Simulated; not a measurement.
# What KCaF3 (Pm-3m) distorts into, part 2 of 3

Aim: this structure of KCaF3 (Pm-3m) is to be tested for unstable modes, and one is followed downhill.

DFT PBEsol, scalar-relativistic, plane waves, PAW; PAW set soft_1.

So far, highest frequency on the path or at a solved wavevector (cm⁻¹): step 2 (phonons on a q mesh) 511. Also lowest frequency on the path (cm⁻¹): step 2 -97.0.

### 4. The mode frozen in, largest atomic shift 0.45 Å

The atoms are moved along the unstable eigenvector, the largest shift by 0.45 Å, with the cell fixed.

Contents of input.yaml:

```yaml
crystal:
  lattice:
    - [4.4069609864, 4.4069609864, 0.0]
    - [4.4069609864, 0.0, 4.4069609864]
    - [4.4069609864, 0.0, -4.4069609864]
  atoms:
    - { symbol: K, position: [0.5, 0.25, 0.75] }
    - { symbol: K, position: [0.5, 0.75, 0.25] }
    - { symbol: Ca, position: [0.0, 0.0, 0.0] }
    - { symbol: Ca, position: [0.0, 0.5, 0.5] }
    - { symbol: F, position: [0.5, 0.6989444085, 0.8010555915] }
    - { symbol: F, position: [0.5, 0.3010555915, 0.1989444085] }
    - { symbol: F, position: [0.1021111831, 0.1989444085, 0.6989444085] }
    - { symbol: F, position: [-0.1021111831, 0.8010555915, 0.3010555915] }
    - { symbol: F, position: [0.0, 0.25, 0.25] }
    - { symbol: F, position: [0.0, 0.75, 0.75] }
kpoints:
  mp_grid: { grid: [6, 6, 6] }
hamiltonian:
  xc: pbesol
  pseudopotentials: { kind: paw, paw: { folder: soft_1 }, xc_functional: pbe }
scf:
  occupations: { method: gaussian, width: 0.02 }
output:
  forces: true
  stress: true
  eigenvalues: true
```

Launch:

```
$ dft run input.yaml --threads 4 --pin off --max-ram 10240MiB --backend cpu --events-out ev --progress --plain --runs-dir out
```

Numbers of over 12 decimals in the logs are rounded to 6 here.

The log of the run:

```text
[...]
Crystal: 10 atoms, lattice volume = 171.178 Å³
Basis set: ecut = 420 eV, 3383 PW (Γ), exchange–correlation on 90×90×90 points (8 copies of the dense FFT grid, shifted against one another)
Bands: 50, of which v1, the nominal top of the filled ones, is band 40 counted from 1 (39 counted from 0)
Symmetry: 16 space group operations
[...]
k-points: 30 of 216
[...]
k-point 0: bands = [... 36 lower, 1.2397, 1.2397, 1.3175, 1.3175, 7.7305, 10.2723, 10.2723, 10.4814, ... 5 higher]
  k-point 1: bands = [... 36 lower, 1.2100, 1.2361, 1.2791, 1.2918, 8.0099, 10.3479, 10.3858, 10.5613, ... 5 higher]
  k-point 2: bands = [... 36 lower, 1.1553, 1.2014, 1.2157, 1.2414, 8.7454, 10.5246, 10.5949, 10.6676, ... 5 higher]
  k-point 29: bands = [... 36 lower, 0.9144, 1.2138, 1.2138, 1.2844, 9.7215, 10.4508, 10.6522, 10.6522, ... 5 higher]
[key lines of the parts left out:]
SCF converged after 10 iterations
Free energy (F): -11439.924507 eV
Fermi energy:    4.528890 eV
P = ⅓ Tr σ = -1.1339 GPa (-11.339 kbar)
```

The job ended after 5.3 s (4 threads of Arm Neoverse V1, shared host; peak memory 0.61 GiB; 20 s of CPU time).

Numbers from this step:

- pressure: -1.134 GPa
- gap on the k-mesh: 6.403 eV
- energy from the undistorted cell: -15.88 meV/atom

The energy, extrapolated to zero smearing, is -15.88 meV/atom against the undistorted cell.

The run ends at a pressure of -1.13 GPa, with forces up to 0.064 eV/Å.

### 5. Energy along the mode, all amplitudes (two of the runs are shown above)

An imaginary frequency means negative curvature, so the energy should fall and then rise again as anharmonic terms take over.

Numbers from this step:

```yaml
depth_at_the_lowest_point_sampled: 15.88 meV/atom
largest_atomic_shift_at_that_point: 0.45 Å
```

Table of energy from the parent by largest atomic shift:

| largest atomic shift (Å) | energy from the parent (meV/atom) |
| --- | --- |
| 0.000 | 0 |
| 0.040 | -0.21 |
| 0.080 | -0.831 |
| 0.140 | -2.47 |
| 0.220 | -5.73 |
| 0.320 | -10.6 |
| 0.450 | -15.9 |
| 0.600 | -14.7 |

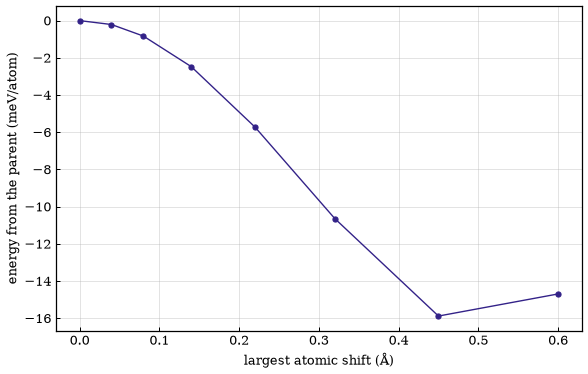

Energy from the parent against largest atomic shift.

Displacement at unit largest shift by atom:

| atom | x (Å) | y (Å) | z (Å) | size |
| --- | --- | --- | --- | --- |
| K1 | 0.00 | 0.00 | 0.00 | 0.00 |
| K2 | 0.00 | 0.00 | 0.00 | 0.00 |
| Ca3 | 0.00 | 0.00 | 0.00 | 0.00 |
| Ca4 | 0.00 | 0.00 | 0.00 | 0.00 |
| F5 | 0.00 | 0.00 | -1.00 | 1.00 |
| F6 | 0.00 | 0.00 | 1.00 | 1.00 |
| F7 | 0.00 | 1.00 | 0.00 | 1.00 |
| F8 | 0.00 | -1.00 | 0.00 | 1.00 |
| F9 | 0.00 | 0.00 | 0.00 | 0.00 |
| F10 | 0.00 | 0.00 | 0.00 | 0.00 |

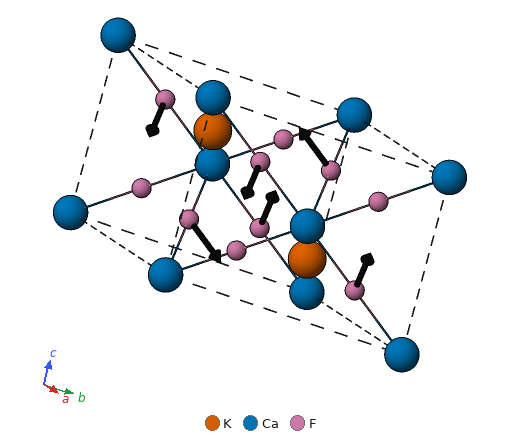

Displacement at unit largest shift as arrows, the longest 1 Å. Some periodic images of atoms are drawn too.

The lowest of the steps tried is at 0.45 Å, 15.9 meV/atom below the parent; the bottom of the well need not coincide with a step.

### 6. Relaxing from the distorted cell

Starting from the lowest point found, all atoms and the cell are let go, so that strain and other modes of the same symmetry can join in.

Changes to input.yaml since step 4:

```diff
@@ -22,3 +22,3 @@
 scf:
-  occupations: { method: gaussian, width: 0.02 }
+  occupations: { method: fixed }
 output:
@@ -27 +27,6 @@
   eigenvalues: true
+relax:
+  adjacent_minimum: "off"
+  f_tol: 0.002
+  max_steps: 120
+  cell: { stress_tol: 0.03 }
```

The log of the run:

```text
[...]
Crystal: 10 atoms, lattice volume = 171.178 Å³
Basis set: ecut = 420 eV, 3383 PW (Γ), exchange–correlation on 90×90×90 points (8 copies of the dense FFT grid, shifted against one another)
Bands: 50, of which v1, the nominal top of the filled ones, is band 40 counted from 1 (39 counted from 0)
Symmetry: 16 space group operations
[...]
k-points: 30 of 216
[...]
SCF iter   1: F=—  HF=-11453.488915 eV  |F-HF|=—  |Δ(HF+E_count)|=         —  Δρ=1.83e-1  dr2=5.25e1  ethr=3.10e-3  ⟨swp⟩=7.5  Hψ=7140  notcnv=0  defer=193
[...]
SCF iter  10: F=-11439.924507 eV  HF=-11439.924507 eV  |F-HF|=5.66e-9  |Δ(HF+E_count)|=   2.09e-7  Δρ=1.82e-6  dr2=8.27e-9  ethr=1.25e-10  ⟨swp⟩=15.0  Hψ=9000  notcnv=0
SCF 1 converged in 10 iterations: F = -11439.924507 eV  dr2 = 8.27e-9
[...]
relax step   1: F+E_penalty+E_count = -11439.92450741 eV  Δ(F+E_penalty+E_count) = +0.000e0 eV  max|allowed force component| = 6.358e-2 eV/Å  Δτ_max = 0.0000 Å  P = -1.134 GPa  Ω = 171.178 Å³  (10 SCF iters, dr2 threshold 1.00e-7 eV, accepted)
Crystal: 10 atoms, lattice volume = 166.810 Å³
Basis set: ecut = 420 eV, 3271 PW (Γ), exchange–correlation on 90×90×90 points (8 copies of the dense FFT grid, shifted against one another)
[...]
iter 1 solved again at ethr=5.02e-5 eV; its pass at ethr=3.10e-3 eV (dr2=4.02e-2 eV) is discarded
[...]
SCF iter   6: F=-11439.971725 eV  HF=-11439.971725 eV  |F-HF|=1.19e-7  |Δ(HF+E_count)|=   3.74e-6  Δρ=1.68e-5  dr2=2.98e-7  ethr=1.25e-9  ⟨swp⟩=11.3  Hψ=7829  notcnv=0
SCF 2 converged in 6 iterations: F = -11439.971725 eV  dr2 = 2.98e-7
relax step   2: F+E_penalty+E_count = -11439.97172520 eV  Δ(F+E_penalty+E_count) = -4.722e-2 eV  max|allowed force component| = 5.459e-2 eV/Å  Δτ_max = 0.0585 Å  P = -0.070 GPa  Ω = 166.810 Å³  energy of the carried Pulay correction = +6.776e-3 eV  (6 SCF iters, dr2 threshold 1.00e-6 eV, accepted)
Crystal: 10 atoms, lattice volume = 165.012 Å³
Basis set: ecut = 420 eV, 3223 PW (Γ), exchange–correlation on 90×90×90 points (8 copies of the dense FFT grid, shifted against one another)
[...]
SCF iter   6: F=-11439.985559 eV  HF=-11439.985560 eV  |F-HF|=7.61e-8  |Δ(HF+E_count)|=   2.23e-6  Δρ=1.21e-5  dr2=1.69e-7  ethr=5.46e-10  ⟨swp⟩=11.4  Hψ=7879  notcnv=0
SCF 3 converged in 6 iterations: F = -11439.985559 eV  dr2 = 1.69e-7
relax step   3: F+E_penalty+E_count = -11439.98555948 eV  Δ(F+E_penalty+E_count) = -1.383e-2 eV  max|allowed force component| = 1.110e-2 eV/Å  Δτ_max = 0.0740 Å  P = +0.085 GPa  Ω = 165.012 Å³  energy of the carried Pulay correction = +9.615e-3 eV  (6 SCF iters, dr2 threshold 4.37e-7 eV, accepted)
[...]
relax step   4: F+E_penalty+E_count = -11439.98520790 eV  Δ(F+E_penalty+E_count) = +3.516e-4 eV  max|allowed force component| = 6.917e-4 eV/Å  Δτ_max = 0.0098 Å  P = +0.001 GPa  Ω = 165.411 Å³  energy of the carried Pulay correction = +8.983e-3 eV  (5 SCF iters, dr2 threshold 5.92e-8 eV, accepted)
[...]
relax step   5: F+E_penalty+E_count = -11439.97901040 eV  Δ(F+E_penalty+E_count) = +6.198e-3 eV  max|allowed force component| = 5.343e-4 eV/Å  Δτ_max = 0.0000 Å  P = -0.094 GPa  Ω = 165.411 Å³  stress off target by 1.34e-1 GPa  SCF on the basis re-selected at this cell (its energy is not comparable with the rows above)  (7 SCF iters)
[...]
relax step   6: F+E_penalty+E_count = -11439.97972630 eV  Δ(F+E_penalty+E_count) = -7.159e-4 eV  max|allowed force component| = 6.334e-4 eV/Å  Δτ_max = 0.0041 Å  P = -0.006 GPa  Ω = 165.071 Å³  energy of the carried Pulay correction = +5.337e-4 eV  (5 SCF iters, dr2 threshold 4.51e-8 eV, accepted)
[...]
SCF iter   6: F=-11439.979142 eV  HF=-11439.979142 eV  |F-HF|=9.09e-12  |Δ(HF+E_count)|=  1.46e-11  Δρ=1.01e-7  dr2=1.03e-11  ethr=1.00e-12  ⟨swp⟩=4.0  Hψ=4500  notcnv=0
SCF 7 converged in 6 iterations: F = -11439.979142 eV  dr2 = 1.03e-11
relax step   7: F+E_penalty+E_count = -11439.97914218 eV  Δ(F+E_penalty+E_count) = +5.841e-4 eV  max|allowed force component| = 6.123e-4 eV/Å  Δτ_max = 0.0000 Å  P = -0.010 GPa  Ω = 165.071 Å³  stress off target by 2.43e-2 GPa  SCF on the basis re-selected at this cell (its energy is not comparable with the rows above)  (6 SCF iters)
[...]
SCF converged after 6 iterations
Free energy (F): -11439.979142 eV
[...]
Internal energy: -11439.979142 eV  (E = F + TS)
E sigma→0 (E₀):  -11439.979142 eV
Fermi energy:    1.561585 eV
[...]
--- Forces (eV/Å), atoms counted from 1 ---
  atom   1  K     -0.00000000    -0.00000000     0.00000000
  atom   2  K      0.00000000     0.00000000     0.00000000
  atom   3  Ca    -0.00000000    -0.00000000     0.00000000
  atom   4  Ca     0.00000000    -0.00000000     0.00000000
  atom   5  F     -0.00000000     0.00000000     0.00061234
  atom   6  F      0.00000000    -0.00000000    -0.00061234
  atom   7  F     -0.00000000    -0.00061234    -0.00000000
  atom   8  F      0.00000000     0.00061234     0.00000000
  atom   9  F     -0.00000000    -0.00000000     0.00000000
  atom  10  F      0.00000000     0.00000000    -0.00000000
  max |Σ_I F_I| component: 2.17e-19 eV/Å
--- Stress (GPa, compression-positive) ---
        0.018189       0.000000      -0.000000
        0.000000      -0.024312       0.000000
       -0.000000       0.000000      -0.024312
  P = ⅓ Tr σ = -0.0101 GPa (-0.101 kbar)
--- Band table (eV; the first three rows and the last of 30) ---
  k-point 0: bands = [... 36 lower, 1.5436, 1.5436, 1.5616, 1.5616, 8.1733, 10.5600, 10.5600, 10.7447, ... 6 higher]
  k-point 1: bands = [... 36 lower, 1.4655, 1.5079, 1.5256, 1.5396, 8.4608, 10.6289, 10.6724, 10.8299, ... 6 higher]
  k-point 2: bands = [... 36 lower, 1.4071, 1.4453, 1.5194, 1.5204, 9.2127, 10.8087, 10.9193, 10.9862, ... 6 higher]
  k-point 29: bands = [... 36 lower, 1.1898, 1.4678, 1.5518, 1.5518, 10.0415, 10.8574, 10.8574, 10.9655, ... 6 higher]
--- Relaxed structure (5 steps of the walk, 5 accepted, 2 SCFs on fresh bases) ---
  F+E_penalty+E_count = -11439.97914218 eV   max|allowed force component| = 6.123e-4 eV/Å   (the final SCF, on the basis selected at the relaxed cell)
  cell:  # Å, volume = 165.0709 Å³
    - [4.437291, 4.312820, 0]
    - [4.437291, 0, 4.312820]
    - [4.437291, 0, -4.312820]
  atoms:
    - { symbol: K, position: [0.500000, 0.250000, 0.75] }
    - { symbol: K, position: [0.500000, 0.75, 0.250000] }
    - { symbol: Ca, position: [-7.872651840260038e-19, 3.936325920130019e-19, 3.936325920130019e-19] }
    - { symbol: Ca, position: [-7.872651840260039e-19, 0.5, 0.5] }
    - { symbol: F, position: [0.500000, 0.684554, 0.815446] }
    - { symbol: F, position: [0.500000, 0.315446, 0.184554] }
    - { symbol: F, position: [0.130892, 0.184554, 0.684554] }
    - { symbol: F, position: [-0.130892, 0.815446, 0.315446] }
    - { symbol: F, position: [-7.872651840260038e-19, 0.25, 0.25] }
    - { symbol: F, position: [-7.872651840260037e-19, 0.75, 0.75] }
```

Wall time 30 s (4 threads); peak memory 0.64 GiB.

The steps of the relaxation:

| step | energy less that of the first step (eV) | largest force component (eV/Å) | pressure (GPa) | volume (Å³) |
| --- | --- | --- | --- | --- |
| 1 | 0.0000 | 0.0636 | -1.13 | 171.18 |
| 2 | -0.0472 | 0.0546 | -0.07 | 166.81 |
| 3 | -0.0611 | 0.0111 | 0.09 | 165.01 |
| 4 | -0.0607 | 0.0007 | 0.00 | 165.41 |
| 5* | -0.0545 | 0.0005 | -0.09 | 165.41 |
| 6 | -0.0552 | 0.0006 | -0.01 | 165.07 |
| 7* | -0.0546 | 0.0006 | -0.01 | 165.07 |

Relaxation steps marked * repeat the geometry before them on a plane-wave basis chosen anew for their cell, so energy and pressure can jump there.

The run keeps the 16 symmetry operations that it works with, so distortions that break them were not tested.

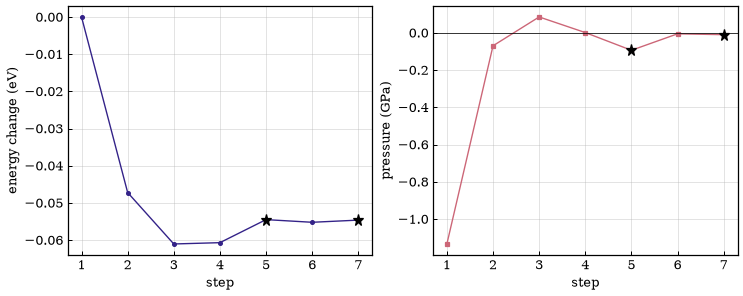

Energy and pressure along the relaxation. Stars mark steps on a basis chosen anew.

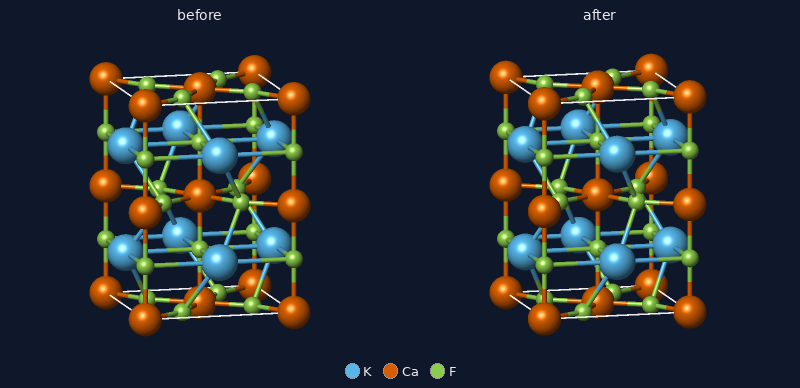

Before and after, at one scale.

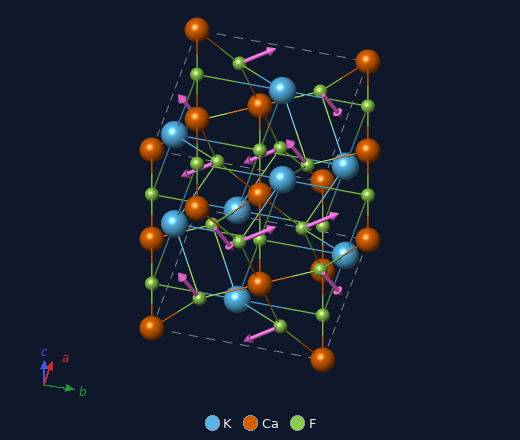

Displacements in the relaxation, exaggerated, measured against the changing cell; the longest in the cell stands for 0.12 Å. Some periodic images of atoms are drawn too.

| conventional cell, symmetrised | before | after | change |
| --- | --- | --- | --- |
| a (Å) | 6.232 | 6.099 | -2.1 % |
| b (Å) | 6.232 | 6.099 | -2.1 % |
| c (Å) | 8.814 | 8.875 | +0.7 % |
| volume (Å³/atom) | 17.12 | 16.51 | -3.6 % |

The atoms that moved most (Å, as changes of fractional coordinates times the final cell):

| atom | dx | dy | dz | length |
| --- | --- | --- | --- | --- |
| F7 | 0.000 | 0.124 | 0.000 | 0.124 |
| F6 | 0.000 | 0.000 | 0.124 | 0.124 |
| F8 | 0.000 | -0.124 | 0.000 | 0.124 |
| F5 | 0.000 | 0.000 | -0.124 | 0.124 |

Numbers from this step:

```
pressure          : -0.01015 GPa
gap on the k-mesh : 6.612 eV
volume per atom   : 16.51 Å³
```

The distorted start has space group I4/mcm; the relaxation ends in I4/mcm.

### 7. The new phase in its own primitive cell

The relaxed structure is symmetrised, reduced to its primitive cell and relaxed tightly, as its phonons need.

input.yaml, the sections that differ from step 6:

```yaml
crystal:
  lattice:
    - [-3.0496240788, 3.0496240788, 4.437291046]
    - [3.0496240788, -3.0496240788, 4.437291046]
    - [3.0496240788, 3.0496240788, -4.437291046]
  atoms:
    - { symbol: K, position: [0.75, 0.25, 0.5] }
    - { symbol: K, position: [0.25, 0.75, 0.5] }
    - { symbol: Ca, position: [0.0, 0.0, 0.0] }
    - { symbol: Ca, position: [0.5, 0.5, 0.0] }
    - { symbol: F, position: [0.8154460801, 0.6845539199, 0.5] }
    - { symbol: F, position: [0.1845539199, 0.3154460801, 0.5] }
    - { symbol: F, position: [0.6845539199, 0.1845539199, 0.8691078398] }
    - { symbol: F, position: [0.3154460801, 0.8154460801, 0.1308921602] }
    - { symbol: F, position: [0.25, 0.25, 0.0] }
    - { symbol: F, position: [0.75, 0.75, 0.0] }
relax:
  adjacent_minimum: "off"
  f_tol: 0.001
  max_steps: 60
  cell: { stress_tol: 0.01 }
# kpoints, hamiltonian, scf, output: as in step 6
```

The log of the run:

```text
[...]
Crystal: 10 atoms, lattice volume = 165.071 Å³
Basis set: ecut = 420 eV, 3223 PW (Γ), exchange–correlation on 90×90×90 points (8 copies of the dense FFT grid, shifted against one another)
Bands: 50, of which v1, the nominal top of the filled ones, is band 40 counted from 1 (39 counted from 0)
Symmetry: 16 space group operations
[...]
k-points: 30 of 216
[...]
- { symbol: K, position: [0.250000, 0.75, 0.5] }
    - { symbol: Ca, position: [0, 0, 0] }
    - { symbol: Ca, position: [0.5, 0.5, 0] }
    - { symbol: F, position: [0.815494, 0.684506, 0.5] }
    - { symbol: F, position: [0.184506, 0.315494, 0.5] }
    - { symbol: F, position: [0.684506, 0.184506, 0.869013] }
    - { symbol: F, position: [0.315494, 0.815494, 0.130987] }
    - { symbol: F, position: [0.25, 0.25, 0] }
    - { symbol: F, position: [0.75, 0.75, 0] }
[key lines of the parts left out:]
SCF converged after 6 iterations
Free energy (F): -11439.979125 eV
Fermi energy:    1.563711 eV
P = ⅓ Tr σ = -0.0023 GPa (-0.023 kbar)
```

It took 17 s on 4 threads; peak memory 0.63 GiB.

Little changed from the start: no atom moved by 0.005 Å and no cell edge by 0.1 %.

This step gave:

| Property | Result |
| --- | --- |
| pressure | -0.002326 GPa |
| volume per atom | 16.50 Å³ |
| direct gap on mesh | 6.612 eV |

The largest force component left is 0.045 meV/Å and the pressure is -0.002 GPa, within the tolerances set. The cell now holds 16.50 Å³/atom.

[end of part 2 of 3]

[Logs are printed without paths, hosts, clocks, repeated set-up lines and the standing remarks that a program may print on its own settings, such as how far it seeks lower states.]

[Hosts, paths, dates, database ids (printed as entryN), source tags and the programs' standing remarks are cut or masked in the printed files.]
